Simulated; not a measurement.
## TiC (Fm-3m): free strain along [010] against strain, fitted and tested on a withheld row

The database entry behind the starting cell differs from later determinations by our own check (0.1 to 0.3 % short, probably kX units), so it need not match the best structure at ambient conditions.

System: TiC (Fm-3m), 1 C and 1 Ti in the cell. From the study “TiC (Fm-3m): modes against uniaxial strain along [001]”.

Method: DFT PBEsol, scalar-relativistic, plane waves, PAW; PAW set soft_1. Settings shared by all rows: cutoff 420 eV, 16×16×16 k-mesh. The PAW files were made for PBE; the program adapts parts of them to the functional of the run, but their partial waves stay those of PBE, an approximation that was not tested in this session. Only the zone centre was solved, so an instability at another wavevector cannot show here.

Stress is positive in compression; energies are extrapolated to zero smearing, and E0 is that at rest; the edges not held and the atoms are relaxed in each cell; all runs use 16×16×16 k points and Methfessel-Paxton smearing of 0.2 eV.

Results; the value marked ? is withheld:

| strain (%) | free strain along [010] (%) |
| --- | --- |
| -4 | 0.770 |
| -3 | 0.572 |
| -2 | 0.379 |
| -1 | 0.186 |
| 0 | 0.000 |
| 1 | ? |
| 2 | -0.356 |
| 3 | -0.523 |
| 4 | -0.684 |

**Question.** Choose a law, fit it, and give the withheld free strain along [010] (strain = 1 %).

**Law.** A free edge answers a strain in proportion at first, so a cubic holds the ratio and its change. In symbols, y = c0 + c1 x + c2 x² + c3 x³, both in %, with free strain along [010] in %.

**Fit.** Least squares on 8 rows gives c0 = 2.2780e-4, c1 = -0.18395, c2 = 0.0026842 and c3 = 1.3978e-4.

```
strain (%)  computed      fit  computed − fit
        -4     0.770   0.7700          0.0000
        -3     0.572   0.5725         -0.0005
        -2     0.379   0.3777          0.0013
        -1     0.186   0.1867         -0.0007
         0     0.000   0.0002         -0.0002
         2    -0.356  -0.3558         -0.0002
         3    -0.523  -0.5237          0.0007
         4    -0.684  -0.6837         -0.0003
```

At zero strain the ratio is −c1 = 0.184, the Poisson ratio for this pair of directions.

**Prediction.** At strain = 1 % the law predicts -0.1809 %. The computed value is -0.182 %, 0.0011 below the prediction (0.6 % of it). The row lies between fitted rows, so this is an interpolation. The miss is 1.8 times the rms residual of the fit, 0.0006.

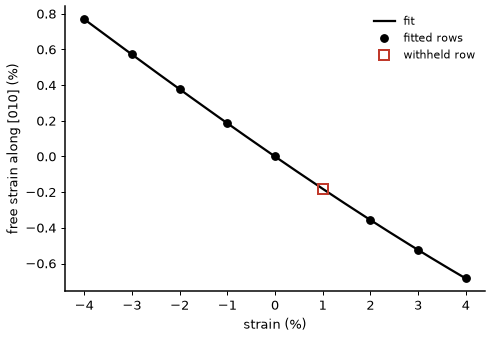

The rows, the fitted law and the withheld row.

Wall times in the study that this comes from, which may hold more runs than are used here (PBEsol, TiC, 2 atoms, k-mesh 16×16×16, cutoff 420 eV), all on 4 threads of Intel Xeon at 2.70GHz, shared host:

| run | runs | wall time |
| --- | --- | --- |
| cell relaxation | 10 | 3.5 to 11 s each |
| DFPT phonons | 9 | 8.2 to 24 s each |

[Logs are printed without paths, hosts, clocks, repeated set-up lines and the standing remarks that a program may print on its own settings, such as how far it seeks lower states.]

[Hosts, paths, dates, database ids (printed as entryN), source tags and the programs' standing remarks are cut or masked in the printed files.]
